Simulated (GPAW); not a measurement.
Two runs on Cs2AgSbBr6 (Fm-3m).

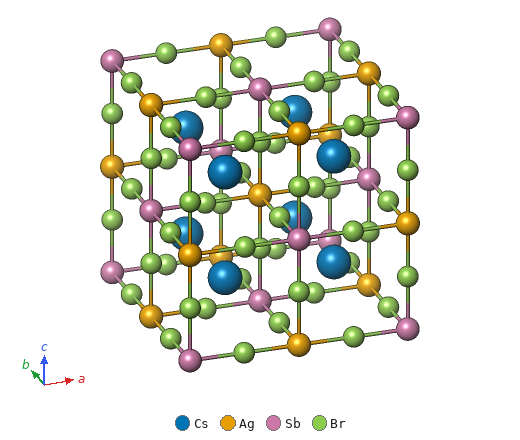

The structure (caesium blue, silver orange, antimony pink, bromine green). Some periodic images of atoms are drawn too.

```cif
data_structure
_symmetry_space_group_name_H-M 'P 1'
_symmetry_Int_Tables_number 1
_cell_length_a 8.0458
_cell_length_b 8.0458
_cell_length_c 8.0458
_cell_angle_alpha 60.000
_cell_angle_beta 60.000
_cell_angle_gamma 60.000
_cell_volume 368.29
loop_
_atom_site_label
_atom_site_type_symbol
_atom_site_fract_x
_atom_site_fract_y
_atom_site_fract_z
_atom_site_occupancy
Cs1 Cs 0.75000 0.75000 0.75000 1
Cs2 Cs 0.25000 0.25000 0.25000 1
Ag3 Ag 0.50000 0.50000 0.50000 1
Sb4 Sb 0.00000 0.00000 0.00000 1
Br5 Br 0.75155 0.24845 0.24845 1
Br6 Br 0.24845 0.24845 0.75155 1
Br7 Br 0.24845 0.75155 0.75155 1
Br8 Br 0.24845 0.75155 0.24845 1
Br9 Br 0.75155 0.24845 0.75155 1
Br10 Br 0.75155 0.75155 0.24845 1
```

The cell and positions are those that the Materials Project relaxed with its own functionals (PBE, PBE+U or r2SCAN), kept fixed. Spin-orbit coupling is left out unless a run names it.

The first (GPAW, G0W0 on LDA, PAW, 2×2×2 mesh, 576 bands, screening to 78 eV, Godby-Needs plasmon pole) moved the gap on the mesh from 0.75 eV to 1.62 eV.

Q: What gap does the second give (GPAW, G0W0 on LDA, extrapolated in the cutoff, PAW, 2×2×2 mesh, screening to 130 eV, Godby-Needs plasmon pole)?

1.70 eV, that is +0.09 eV from the first. 

These stock PAW sets were not made for GW; the filled d or f shell of Br lies in the frozen core, which bears on start and correction.

The program warns of a poor linear fit in the extrapolation of some level, so the extrapolated values are rough.

Wall times in the study that this comes from, which may hold more runs than are used here (GPAW, LDA, Cs2AgSbBr6, 10 atoms, cutoff 450 eV), on shared hosts:

| run | k-mesh | bands | screening cutoff | frequencies | hardware | wall time |
| --- | --- | --- | --- | --- | --- | --- |
| SCF | 4×4×4 | – | – | – | 8 MPI ranks of AMD EPYC 9R45 (Zen 5) | 30 s |
| states at fixed density | 2×2×2 | 1249 | – | – | 3 MPI ranks of AMD EPYC 9R45 (Zen 5) | 3.4 min |
| G0W0 | 2×2×2 | 576 | 78 eV | plasmon pole | 8 MPI ranks of AMD EPYC 9R45 (Zen 5) | 2.1 min |
| G0W0 | 2×2×2 | – | 130 eV | plasmon pole | 8 MPI ranks of AMD EPYC 9R45 (Zen 5) | 28 min |

Each time is that of one step. Some steps read the files of earlier runs, which need not all be listed here.

[Paths, hosts, dates, memory and timing lines, banners, echoed tables and standing remarks are left out of the program output.]

[Logs are printed without paths, hosts, clocks, repeated set-up lines and the standing remarks that a program may print on its own settings, such as how far it seeks lower states.]

[Runs of the session that timed out or met a known fault of the program may be left out.]

[Hosts, paths, dates, database ids (printed as entryN), source tags and the programs' standing remarks are cut or masked in the printed files.]
